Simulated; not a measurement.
# GeHO2 (doublet): geometry optimisation

Where does this start of GeHO2 (doublet) end when it is relaxed?

Program: an electronic-structure code, Gaussian basis. Level of theory: UKS PBE0/def2-TZVP. These are calculated values, not measurements.

### 1 Starting geometry

4 atoms, charge 0, spin multiplicity 2.

Atoms are counted from 1 here; the program's logs count them from 0.

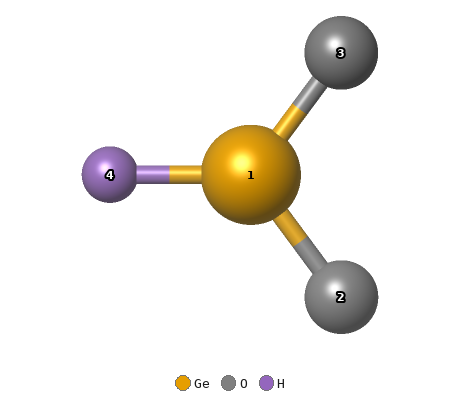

The starting geometry (germanium amber, oxygen grey, hydrogen purple); atoms are numbered from 1 in the order of the file.

The start was built by rule and, where that kept it together, relaxed with GFN2-xTB. Sticks and bond lists go by distance. No spin-orbit coupling is included. 

### 2 Relaxation

in.yaml reads:

```yaml
crystal:
  periodic: [false, false, false]
  atoms:
    - {symbol: Ge, position_ang: [-0.136047, -0.240753, -0.015938]}
    - {symbol: O, position_ang: [1.469763, -0.045537, 0.041207]}
    - {symbol: O, position_ang: [-0.797193, 1.235737, 0.037583]}
    - {symbol: H, position_ang: [-0.871334, -1.541939, -0.102075]}
basis:
  gaussian: {orbitals: def2-TZVP}
magnetization: {spin_polarized: true, initial_magnetization: 1}
hamiltonian: {xc: pbe0}
relax: {f_tol: 0.004, max_steps: 80}
```

Started as:

```sh
> dft run in.yaml --threads 1 --pin off --events-out ev --progress --plain --max-ram 2176MiB
```

The log of the run, shortened:

```text
Functional definition: PBE0
  name "PBE0"
  cite "Adamo & Barone, J. Chem. Phys. 110, 6158 (1999) doi:10.1063/1.478522"
  cite "Perdew, Burke & Ernzerhof, Phys. Rev. Lett. 77, 3865 (1996) doi:10.1103/PhysRevLett.77.3865"
  parent pbe
[...]
747 factors; their error is unknown
[...]
mean field -60615.75404622 eV, -2227.5878743646 hartree, gradient 1.0e-6 eV, S^2 0.765995; 4 other end points of the search recorded, 0 dependent functions left out
[...]
reference -60615.75406646 eV, -2227.5878751087 hartree; 25, 24 occupied and 91, 92 virtual orbitals, 747 factors
relax step   1: F+E_penalty+E_count = -60615.75404622 eV  Δ(F+E_penalty+E_count) = +0.000e0 eV  max|allowed force component| = 2.861e0 eV/Å  Δτ_max = 0.0000 Å  (209 SCF iters, accepted)
[...]
relax step   5: F+E_penalty+E_count = -60615.93785602 eV  Δ(F+E_penalty+E_count) = -1.071e-3 eV  max|allowed force component| = 5.820e-2 eV/Å  Δτ_max = 0.0125 Å  (59 SCF iters, accepted)
[...]
relax step   6: F+E_penalty+E_count = -60615.93794952 eV  Δ(F+E_penalty+E_count) = -9.350e-5 eV  max|allowed force component| = 6.810e-4 eV/Å  Δτ_max = 0.0022 Å  (60 SCF iters, accepted)
747 factors; their error is unknown
[...]
mean field -60615.93794952 eV, -2227.5946326863 hartree, gradient 2.8e-6 eV, S^2 0.771869; 6 other end points of the search recorded, 0 dependent functions left out
[...]
reference -60615.93796992 eV, -2227.5946334362 hartree; 25, 24 occupied and 91, 92 virtual orbitals, 747 factors
Total energy: -60615.93796992 eV, -2227.5946334362 hartree
Atom 0 at    -0.126242    -0.223401    -0.014789 Å, force     0.000385     0.000681     0.000045 eV/Å
Atom 1 at     1.547137    -0.094492     0.041072 Å, force    -0.000589    -0.000276    -0.000031 eV/Å
Atom 2 at    -0.879042     1.276774     0.037193 Å, force     0.000067    -0.000647    -0.000030 eV/Å
Atom 3 at    -0.876665    -1.551373    -0.102700 Å, force     0.000137     0.000243     0.000016 eV/Å
Dipole moment:    -0.393629    -0.696577    -0.046113 e Å
```

Run time: 1.9 min. Hardware: 1 thread of AMD EPYC 7R43, shared host; peak memory 0.42 GiB.

Relaxation path:

| step | energy from step 1 (eV) | largest force component (eV/Å) |
| --- | --- | --- |
| 1 | 0.0000 | 2.8608 |
| 2 | -0.1480 | 1.0994 |
| 3 | -0.1807 | 0.1010 |
| 4 | -0.1827 | 0.1221 |
| 5 | -0.1838 | 0.0582 |
| 6 | -0.1839 | 0.0007 |

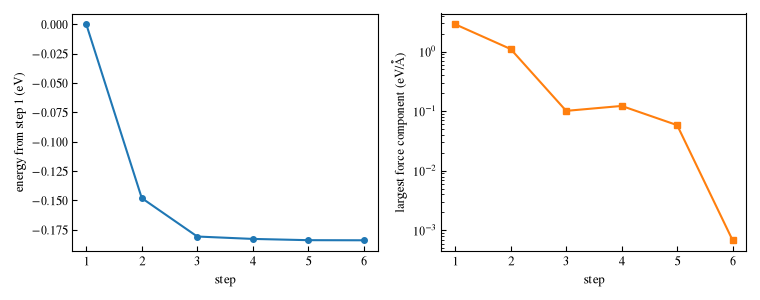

Energy and largest force along the relaxation.

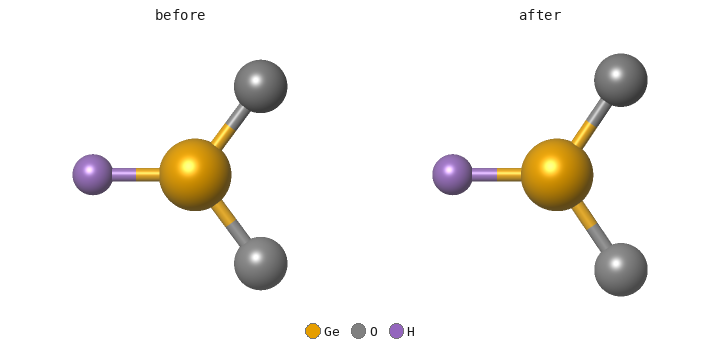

The geometry before (left) and after (right).

Distances of close pairs at the start and the end, largest changes first:

| bond | before (Å) | after (Å) | change (Å) |
| --- | --- | --- | --- |
| Ge1–O3 | 1.619 | 1.679 | +0.061 |
| Ge1–O2 | 1.619 | 1.679 | +0.061 |
| Ge1–H4 | 1.497 | 1.528 | +0.031 |

Mulliken charges at the end point, from the report:

| atom | value (e) |
| --- | --- |
| Ge1 | 0.70 |
| O2 | -0.39 |
| O3 | -0.39 |
| H4 | 0.07 |

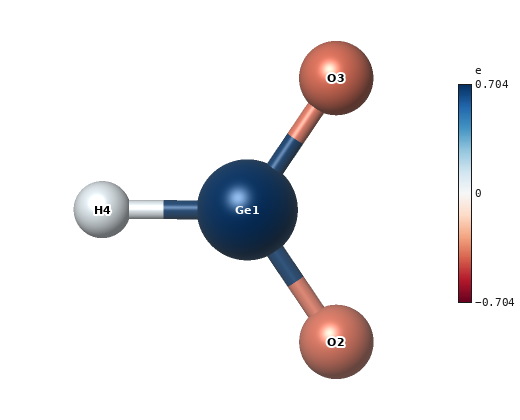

Mulliken charges at the end point, from the report, as colours on the atoms.

At the end: Bond lengths: Ge1–O2 1.679 Å, Ge1–O3 1.679 Å, Ge1–H4 1.528 Å. Angles: O2–Ge1–O3 112.2°, O2–Ge1–H4 123.9°, O3–Ge1–H4 123.9°.

### 3 Summary of results

| quantity | value |
| --- | --- |
| steps | 6 |
| energy gained | 0.184 eV |
| shift from the start (rms) | 0.066 Å |
| total energy | -60615.9380 eV |
| dipole moment | 3.85 D |
| ⟨S²⟩ | 0.772 |

In words: The bonds of the start are those of the end. Ge1–O3 went from 1.619 to 1.679 Å. No vibrations were run, so this is a stationary point, not a proven minimum, and this spin need not be the ground state's.
